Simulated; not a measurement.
Read the following structure.

```cif
data_structure
_symmetry_space_group_name_H-M 'P 1'
_symmetry_Int_Tables_number 1
_cell_length_a 2.4494
_cell_length_b 2.4494
_cell_length_c 20.0387
_cell_angle_alpha 90.000
_cell_angle_beta 90.000
_cell_angle_gamma 120.000
_cell_volume 104.12
loop_
_atom_site_label
_atom_site_type_symbol
_atom_site_fract_x
_atom_site_fract_y
_atom_site_fract_z
_atom_site_occupancy
C1 C 0.00000 0.00000 0.91876 1
C2 C 0.33333 0.66667 0.91876 1
C3 C 0.00000 0.00000 0.74790 1
C4 C 0.33333 0.66667 0.74790 1
C5 C 0.66667 0.33333 0.25210 1
C6 C 0.00000 0.00000 0.25210 1
C7 C 0.66667 0.33333 0.08124 1
C8 C 0.00000 0.00000 0.08124 1
C9 C 0.33333 0.66667 0.58543 1
C10 C 0.66667 0.33333 0.58543 1
C11 C 0.33333 0.66667 0.41457 1
C12 C 0.66667 0.33333 0.41457 1
```

Say what kind of structure these coordinates give.

The element is carbon. The structure has R-3m (No. 166) symmetry and a rhombohedral (trigonal R) lattice. The cell holds twelve atoms. C is linked to three C in a trigonal planar arrangement at 1.41 Å. The bonds build C layers parallel to (001).

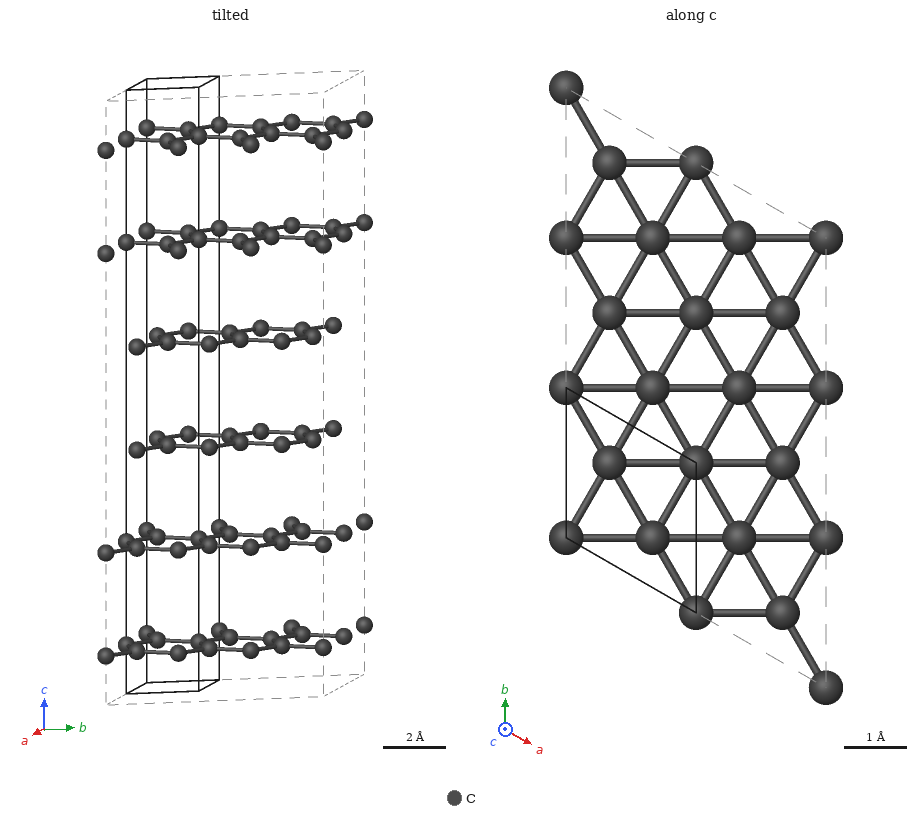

This ball-and-stick model is shown slightly off an axis and along the c axis. One conventional unit cell is drawn solid; the view covers 2×3×1 cells.

The cell started as a structure listed in the Materials Project. Earlier steps of the study may have refined or changed the cell and positions. The program was used for an electronic-structure calculation on it.

The run behind this (4 atoms in its input, 2 SCF iterations) took 58 s on one thread of Intel Xeon Platinum 8375C (Ice Lake), with a peak memory of 0.63 GiB. Command: `dft run input.yaml --threads 1 --pin off --max-ram 2560MiB --backend cpu --events-out ev --progress --plain --runs-dir out`. The host was shared, so the time is rough. The program was a development build.
